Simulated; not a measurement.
# Run report: WSi2, geometry relaxation

WSi2 (I4/mmm, 3 atoms in the cell), computed with DFT r2SCAN, scalar-relativistic, plane waves, PAW, no spin polarisation.

The structure derives from an entry of the Crystallography Open Database. Figures and captions count atoms from 1; the log counts them from 0 in places.

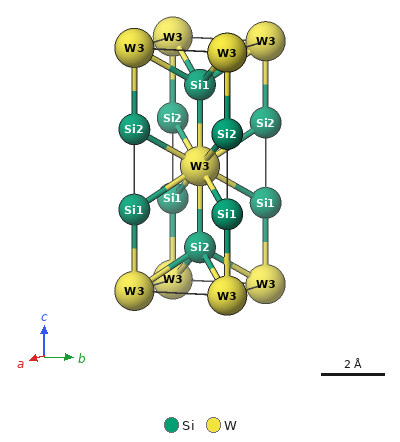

Fig. 1: The input geometry (ball-and-stick view of the cell 2 times as large as that of the calculation, set on its symmetry axes, seen slightly off an axis; atoms are numbered from 1 in the order of the input).

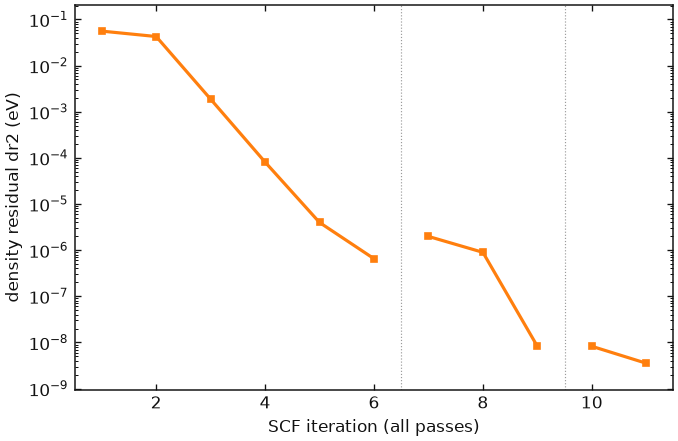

Fig. 2: Convergence of the self-consistent field: density residual dr2 against the SCF iteration. Dotted lines part the SCF passes that the log prints in full.

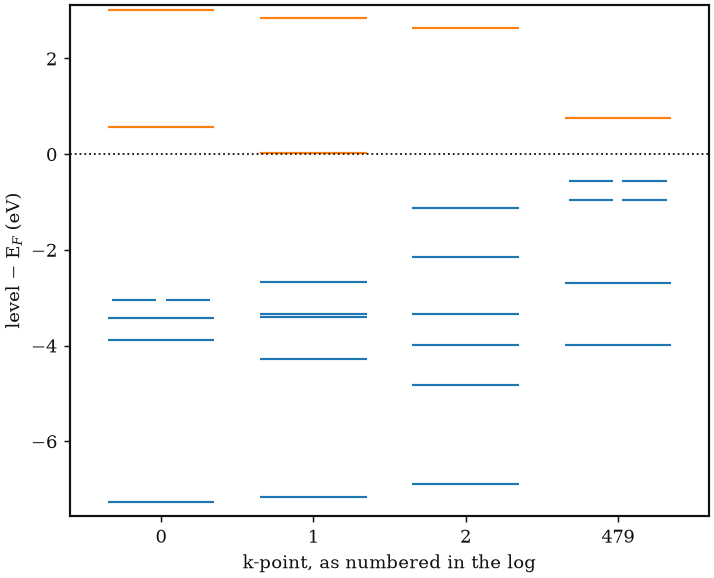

Fig. 3: Kohn–Sham levels near the Fermi level (dotted) at the few k-points that the log prints; levels within 0.02 eV of each other stand side by side. The system is metallic on the full mesh.

The input that produced these results follows, with the program's output.

The input:
```yaml
crystal:
  lattice:
    - [-1.6069, 1.6069, 3.91495]
    - [1.6069, -1.6069, 3.91495]
    - [1.6069, 1.6069, -3.91495]
  atoms:
    - { symbol: Si, position: [0.3347874975, 0.3347874975, 0.0] }
    - { symbol: Si, position: [0.6652125025, 0.6652125025, 0.0] }
    - { symbol: W, position: [0.0, 0.0, 0.0] }
basis:
  ecutwfc: 500
  ecutrho_ratio: 4
kpoints:
  mp_grid: { grid: [18, 18, 18] }
hamiltonian:
  xc: r2scan
scf:
  occupations: { method: gaussian, width: 0.05 }
output:
  forces: true
  stress: true
  eigenvalues: true
  populations: true
  efg: { contact_densities: true }
relax:
  f_tol: 0.01
  max_steps: 40
```

Launched with:
```bash
dft run input.yaml --threads 1 --pin off --max-ram 2560MiB --backend cpu --events-out ev --progress --plain --runs-dir out
```

What the program printed:
```
Warning: output.stress: scf.convergence.dr2_threshold = 1e-7 eV (the SCF's general default) is looser than the 3e-10 eV advised for a printed stress (1e-10 eV for each atom of the cell: 3). What an SCF threshold leaves in a stress goes as its square root, and in the free energy as the threshold itself, and one threshold admits the most on a small cell: of the crystals measured, under no hybrid functional and no lock of the moments, on runs that ended without the residual-converged pass, on stresses that held no estimate of that error, the worst erred by over 100 MPa in a component at 1e-7 eV an atom and by under 5 at 1e-10. Every solve of this run answers to scf.convergence.dr2_threshold, and the tensor of one is reported: a single SCF on the reported geometry and on this run's grids (its basis.xc_grid and basis.ecutrho_ratio typed), with scf.convergence.dr2_threshold at 3e-10 eV or tighter, prints it and tightens no other solve. Else set scf.convergence.dr2_threshold to 3e-10 eV or tighter. The threshold is an SCF's pass mark: one that does not reach it within its budget of iterations ends unconverged, or closes short of it on a stop that the run arms, and scf.convergence.dr2_threshold's page says what that costs each kind of run
W: output.efg is read without spin–orbit coupling, which moves field gradients at and beside such atoms by some per cent and up to a factor of two; PAW files take it under magnetization.noncollinear and magnetization.spin_orbit
Engine: dft, x86_64-unknown-linux-gnu
Pseudopotentials: kind: paw
Pseudopotential: Si, paw, valence charge 4, recommended cutoff 500 eV (meta_gga), Si.paw
Pseudopotential: W, paw, valence charge 14, recommended cutoff 500 eV (meta_gga), W.paw
Functional definition: r2SCAN
  parameter k0 = 0.174
  parameter k1 = 0.065
  parameter a1 = 4.9479
  exchange = r2scan_x(k0 = k0, k1 = k1, a1 = a1)
  correlation = r2scan_c
Crystal: 3 atoms, lattice volume = 40.436 Å³
Basis set: ecut = 500 eV, 1039 PW (Γ), exchange–correlation on 144×144×144 points (64 copies of the dense FFT grid, shifted against one another)
Bands: 15, of which v1, the nominal top of the filled ones, is band 11 counted from 1 (10 counted from 0)
Symmetry: 16 space group operations
Space group: I4/mmm (ITA 139), of the structure as read, at distance tolerance 3.4e-5 Å
k-points: 480 of 5832
Non-local potential: Si, projectors of the file, l = 0: 2, l = 1: 2, l = 2: 2
Non-local potential: W, projectors of the file, l = 0: 3, l = 1: 2, l = 2: 2, l = 3: 1
PAW form: soft (Blöchl's): semilocal exchange-correlation on the pseudo side does not see the compensation charge
PAW frozen core: Si, regenerated for the run's functional (the file was generated under x = pbe(κ = 0.804, μ = 0.2195149727645171), c = pbe(β = 0.06672455060314922))
PAW frozen core: W, regenerated for the run's functional (the file was generated under x = pbe(κ = 0.804, μ = 0.2195149727645171), c = pbe(β = 0.06672455060314922))
PAW one-centre angular grid: Si, 302 points (default); XC on 160 Gauss nodes
PAW one-centre angular grid: W, 590 points (default); XC on 160 Gauss nodes
Initial density: superposition of atomic densities (neutral atoms: chi_scale 0, normalization atom), corrected by the library's trained network
Initial wavefunctions: pseudopotential atomic-orbital guess
Functional: x = r2scan, c = r2scan; τ floored in thin density (d = 2e-4 eV/Å³)
SCF iter   1: F=—  HF=-11676.315468 eV  |F-HF|=—  |Δ(HF+E_count)|=         —  Δρ=9.55e-3  dr2=5.58e-2  dr2_τ=8.44e-2  ethr=1.77e-3  ⟨swp⟩=5.9  Hψ=43172  notcnv=0
preconditioner: auto → none  [insulator: Δε(μ)=0.122 eV  Ē_g=8.613 eV  σ=0.050 eV  W_gap=0.51  n_scr=10 (ndim 8)  ℏωp=21.8 eV  f_vac=0.000  D(μ)=0.25/eV (n_scr^D=0)  ε∞_Penn≈7.4]
SCF iter   2: F=—  HF=-11676.376115 eV  |F-HF|=—  |Δ(HF+E_count)|=   6.06e-2  Δρ=7.29e-3  dr2=4.26e-2  dr2_τ=5.33e-3  ethr=2.54e-4  ⟨swp⟩=2.6  Hψ=16652  notcnv=0  defer=14
SCF iter   3: F=—  HF=-11676.367226 eV  |F-HF|=—  |Δ(HF+E_count)|=   8.89e-3  Δρ=2.98e-3  dr2=1.87e-3  dr2_τ=1.28e-4  ethr=1.93e-4  ⟨swp⟩=2.3  Hψ=11624  notcnv=0  defer=14
SCF iter   4: F=—  HF=-11676.368100 eV  |F-HF|=—  |Δ(HF+E_count)|=   8.75e-4  Δρ=4.40e-4  dr2=8.09e-5  dr2_τ=2.36e-5  ethr=8.51e-6  ⟨swp⟩=2.6  Hψ=13067  notcnv=0  defer=14
SCF iter   5: F=—  HF=-11676.368089 eV  |F-HF|=—  |Δ(HF+E_count)|=   1.15e-5  Δρ=1.15e-4  dr2=3.97e-6  dr2_τ=6.31e-7  ethr=3.68e-7  ⟨swp⟩=2.3  Hψ=10731  notcnv=0  defer=14
SCF iter   6: F=-11676.368089 eV  HF=-11676.368089 eV  |F-HF|=4.34e-8  |Δ(HF+E_count)|=   1.80e-7  Δρ=4.30e-5  dr2=6.51e-7  dr2_τ=5.07e-8  ethr=1.14e-8  ⟨swp⟩=7.0  Hψ=35921  notcnv=0
SCF 1 converged in 6 iterations: F = -11676.368089 eV  dr2 = 6.51e-7
  greatest PAW one-centre occupation: 0.999 electrons in one spin orbital (limit 2), on the W atom at site 2 (counted from 0), in its partial waves of l = 0
relax step   1: F+E_penalty+E_count = -11676.36808922 eV  Δ(F+E_penalty+E_count) = +0.000e0 eV  max|allowed force component| = 1.884e-2 eV/Å  Δτ_max = 0.0000 Å  (6 SCF iters, dr2 threshold 2.50e-6 eV, accepted)
Initial density: handed on by an earlier stage of this run
Initial wavefunctions: those handed on with the density
iter 1 solved again at ethr=9.26e-9 eV; its pass at ethr=3.10e-3 eV (dr2=2.04e-6 eV) is discarded
SCF iter   1: F=—  HF=-11676.368106 eV  |F-HF|=—  |Δ(HF+E_count)|=         —  Δρ=7.45e-5  dr2=1.98e-6  dr2_τ=3.59e-7  ethr=9.26e-9  ⟨swp⟩=2.0  Hψ=28487  notcnv=0
preconditioner: auto → Kerker (q_TF=auto, 2.465 Å⁻¹)  [metal: Δε(μ)=0.009 eV  Ē_g=8.641 eV  σ=0.050 eV  W_gap=0.10  n_scr=10 (ndim 8)  ℏωp=21.8 eV  f_vac=0.000  D(μ)=0.24/eV (n_scr^D=0)]
SCF iter   2: F=—  HF=-11676.368107 eV  |F-HF|=—  |Δ(HF+E_count)|=   4.84e-7  Δρ=4.84e-5  dr2=8.95e-7  dr2_τ=1.08e-8  ethr=9.00e-9  ⟨swp⟩=1.0  Hψ=7204  notcnv=0
SCF iter   3: F=-11676.368107 eV  HF=-11676.368107 eV  |F-HF|=8.83e-9  |Δ(HF+E_count)|=   3.55e-8  Δρ=5.74e-6  dr2=8.23e-9  dr2_τ=1.71e-9  ethr=4.55e-10  ⟨swp⟩=3.4  Hψ=29852  notcnv=0
SCF 2 converged in 3 iterations: F = -11676.368107 eV  dr2 = 8.23e-9
relax step   2: F+E_penalty+E_count = -11676.36810697 eV  Δ(F+E_penalty+E_count) = -1.775e-5 eV  max|allowed force component| = 2.593e-3 eV/Å  Δτ_max = 0.0008 Å  (3 SCF iters, accepted)
iter 1 solved again at ethr=3.74e-11 eV; its pass at ethr=3.10e-3 eV (dr2=8.22e-9 eV) is discarded
SCF iter   1: F=—  HF=-11676.368107 eV  |F-HF|=—  |Δ(HF+E_count)|=         —  Δρ=5.74e-6  dr2=8.23e-9  dr2_τ=1.71e-9  ethr=3.74e-11  ⟨swp⟩=1.0  Hψ=37608  notcnv=0
SCF iter   2: F=-11676.368107 eV  HF=-11676.368107 eV  |F-HF|=4.43e-9  |Δ(HF+E_count)|=   6.74e-9  Δρ=3.75e-6  dr2=3.53e-9  dr2_τ=1.06e-10  ethr=3.74e-11  ⟨swp⟩=3.2  Hψ=17864  notcnv=0
SCF 3 converged in 2 iterations: F = -11676.368107 eV  dr2 = 3.53e-9
SCF converged after 2 iterations
Free energy (F): -11676.368107 eV
Harris-Foulkes:  -11676.368107 eV  (|F-HF|=4.43e-9)
Internal energy: -11676.367807 eV  (E = F + TS)
E sigma→0 (E₀):  -11676.367957 eV
Entropy (-TS):   -0.000300 eV (-0.100 meV/atom)
Fermi energy:    16.738994 eV
--- Per-component energies (eV) ---
  E_band       = -96.435280
  E_kinetic    = 542.234759
  E_local      = -947.065104  (includes V_loc(G=0)·N_el)
  E_nonlocal   = 49.181918
  E_hartree    = 373.513739
  E_xc         = -356.595461
  E_vxc        = -366.863710  (∫ρ·V_xc dr)
  E_paw        = -9632.527632  (= ΣΔE_a)
  E_vpaw       = -138.978994  (= ΣTr[D̂ρ^β])
  E_aug_tail   = -0.000047  (compensation charges beyond the density's cutoff)
  E_vtau       = 18.029003  (kinetic-family band-sum trace: ∫τ·v_τ [+ j·A + Jᵃ·Aᵃ] dr)
  E_ewald      = -1704.369163
  E_core_change = -0.740815  (= ΣΔE_core)
  E_smearing   = -0.000300  (= −TS)
  E_closure    = -0.000000  (closes the sum)
  Σ components = -11676.368107   (vs F -11676.368107, Δ=0.00e0)
--- Forces (eV/Å), atoms counted from 1 ---
  atom   1  Si    -0.00000000     0.00000000     0.00258760
  atom   2  Si    -0.00000000     0.00000000    -0.00258760
  atom   3  W      0.00000000     0.00000000     0.00000000
  max |Σ_I F_I| component: 2.78e-17 eV/Å
--- Stress (GPa, compression-positive) ---
       -0.763545       0.000000      -0.000000
        0.000000      -0.763545       0.000000
        0.000000       0.000000      -1.999385
  P = ⅓ Tr σ = -1.1755 GPa (-11.755 kbar)
--- PAW observables at the nuclei: V_zz in 10²¹ V/m², potentials from the cell's mean, atoms counted from 1 ---
  atom   1  Si V_zz =    -0.933407   η = 0.0000   by run symmetry: allowed
            electrostatic potential = -1369.783286 V   contact ρ = 12788.124090 e/Å³
  atom   2  Si V_zz =    -0.933407   η = 0.0000   by run symmetry: allowed
            electrostatic potential = -1369.783286 V   contact ρ = 12788.124090 e/Å³
  atom   3  W  V_zz =   -17.020330   η = 0.0000   by run symmetry: allowed
            electrostatic potential = -14813.247542 V   contact ρ = 8817919.586962 e/Å³
--- Band table (eV; the first three rows and the last of 480) ---
  k-point 0: bands = ["-58.9660", "-22.6408", "-22.6075", "-22.6075", "1.8656", "9.4773", "12.8456", "13.3175", "13.6824", "13.6824", "17.3117", "19.7433", "19.8795", "19.9121", "19.9121"]
  k-point 1: bands = ["-58.9655", "-22.6394", "-22.6145", "-22.6135", "1.9717", "9.5729", "12.4648", "13.3340", "13.4082", "14.0727", "16.7734", "19.5816", "19.9980", "20.0423", "20.2005"]
  k-point 2: bands = ["-58.9640", "-22.6354", "-22.6343", "-22.6310", "2.2853", "9.8424", "11.9198", "12.7521", "13.3890", "14.5824", "15.6174", "19.3686", "20.2245", "20.2963", "20.8363"]
  k-point 479: bands = ["-58.9659", "-22.6610", "-22.6089", "-22.6089", "4.2821", "5.0657", "12.7592", "14.0550", "15.7742", "15.7742", "16.1705", "16.1705", "17.4983", "21.5680", "22.2156"]
--- Relaxed structure (2 steps of the walk, 2 accepted, 0 SCFs on fresh bases) ---
  F+E_penalty+E_count = -11676.36810697 eV   max|allowed force component| = 2.593e-3 eV/Å
  atoms:
    - { symbol: Si, position: [0.33488910626618673, 0.33488910626618673, 1.1236289270415296e-35] }
    - { symbol: Si, position: [0.6651108937338134, 0.6651108937338134, -1.6854433905622944e-35] }
    - { symbol: W, position: [9.231298590322605e-21, 9.231298590322611e-21, 5.618144635207648e-36] }
--- Löwdin populations: 3 sites ---
  site symbol       q [e]
     0     Si      3.9142
     1     Si      3.9142
     2      W     13.9200
  spilling = 0.011432 (of n_electrons = 22.000000)
```

File populations.tsv:
```
# site	symbol	l	j	q
# orbitals = lowdin
# n_electrons = 22.000000
# spilling = 0.011432
0	Si	0_3S	-	1.165617
0	Si	1_3P	-	2.748633
1	Si	0_3S	-	1.165617
1	Si	1_3P	-	2.748633
2	W	0_5S	-	1.943626
2	W	0_6S	-	0.514626
2	W	1_5P	-	5.985422
2	W	2_5D	-	5.476322
```

Trajectory as extended XYZ (Å, eV, eV/Å), 2 frames, from step=1 to step=2:
```
3
Lattice="-1.6069 1.6069 3.9150 1.6069 -1.6069 3.9150 1.6069 1.6069 -3.9150" Properties=species:S:1:pos:R:3:forces:R:3 step=1 energy=-11676.36809
Si    0.0000    0.0000    2.6214    0.0000   0.0000   0.0188
Si    0.0000    0.0000    5.2085    0.0000   0.0000  -0.0188
W     0.0000    0.0000    0.0000    0.0000   0.0000   0.0000
3
Lattice="-1.6069 1.6069 3.9150 1.6069 -1.6069 3.9150 1.6069 1.6069 -3.9150" Properties=species:S:1:pos:R:3:forces:R:3 step=2 energy=-11676.36811
Si    0.0000    0.0000    2.6221    0.0000   0.0000   0.0026
Si    0.0000    0.0000    5.2078    0.0000   0.0000  -0.0026
W     0.0000    0.0000    0.0000    0.0000   0.0000   0.0000
```

Key numbers:

- outcome: converged
- space group (tolerance 0.01 Å): I4/mmm (139)
- electrons treated: 22
- free energy: −11676.3681 eV
- Fermi energy: 16.739 eV
- gap on the k-point mesh: none (metallic)
- pressure: −1.18 GPa
- final volume: 40.44 Å³
- field gradient V_zz (10²¹ V/m²): Si −0.93, Si −0.93, W −17.02
- largest force (length of the vector) at the end: 0.003 eV/Å
- final cell: a = 4.527 Å, b = 4.527 Å, c = 4.527 Å, α = 138.42°, β = 138.42°, γ = 60.27°
- hardware: 1 thread of Intel Xeon (Sapphire Rapids), 64 GiB of memory available, shared host
- wall time: 69 s
- peak memory: 1 GiB

Remarks:

The program warns: the field gradients leave out spin–orbit coupling; the SCF threshold is looser than advised for the printed stress. Spin–orbit coupling is left out, which matters for W.
